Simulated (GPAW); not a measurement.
The Co K edge of atom 3 in YCoC (P4_2/mmc), with 2 C at 1.81 Å (linear, site symmetry mmm), was computed in 2 ways: excited-electron core hole (neutral cell) and no core hole. Program and functional: GPAW, LDA, Gaussian full width 1.33 eV up to 4 eV, rising linearly to 3.5 eV at 25 eV; cells of 6 and 24 atoms (the run without a hole in the smaller).

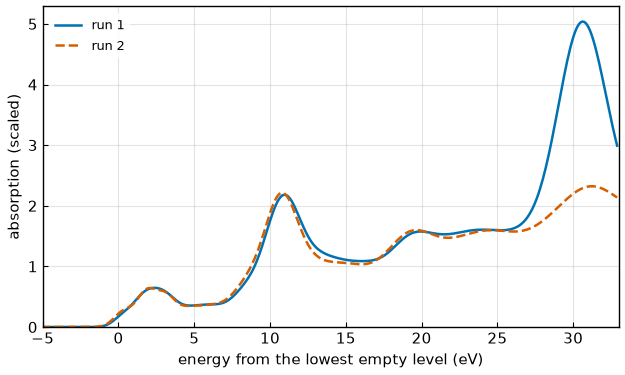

Each run is counted from its own lowest empty level or Fermi level and scaled to a mean of 1 over its first 20 eV.

Which run is which?

Run 1: no core hole (area from −2 to 6 eV 2.8, main maxima 2.4 eV (0.65) and 11.0 eV (2.18)). Run 2: excited-electron core hole (neutral cell) (area from −2 to 6 eV 2.8, main maxima 2.1 eV (0.64), 10.8 eV (2.22) and 19.7 eV (1.60)). With each curve scaled to its own mean, the area from −2 to 6 eV with the hole is 2.8 against 2.8, and the centre of weight from −1 to 20 eV moves by -0.1 eV (first and strongest maxima below 20 eV: 2.4 eV (0.65) and 11.0 eV (2.18) without the hole, 2.1 eV (0.64), 10.8 eV (2.22) and 19.7 eV (1.60) with it); the shape changes all the same, by 28 % r.m.s.

Measured cost of the runs behind these results (GPAW, LDA, spin-polarised, YCoC, cutoff 430 eV), all on 4 MPI ranks of Arm Neoverse V1, shared host:

| run | atoms | k-mesh | spectrum's k-mesh | empty bands | core hole | wall time |
| --- | --- | --- | --- | --- | --- | --- |
| SCF | 6 | 7×7×4 | – | – | – | 83 s |
| core-level spectrum | 6 | 9×9×5 | 5×5×3 | 77 | – | 2.4 min |
| core-level spectrum | 24 | 3×3×3 | 3×3×3 | 299 | XCH | 34 min |

[Hosts, paths, dates, database ids (printed as entryN), source tags and the programs' standing remarks are cut or masked in the printed files.]

[Lists of maxima count a maximum above −3 eV only where it reaches 4 % of the highest in the window and stands out from its surroundings by 2 % of it (1.5 % where it reaches 55 %); shoulders and weaker maxima are passed over, and of the rest the first, up to two pre-edge ones and the few strongest are named.]
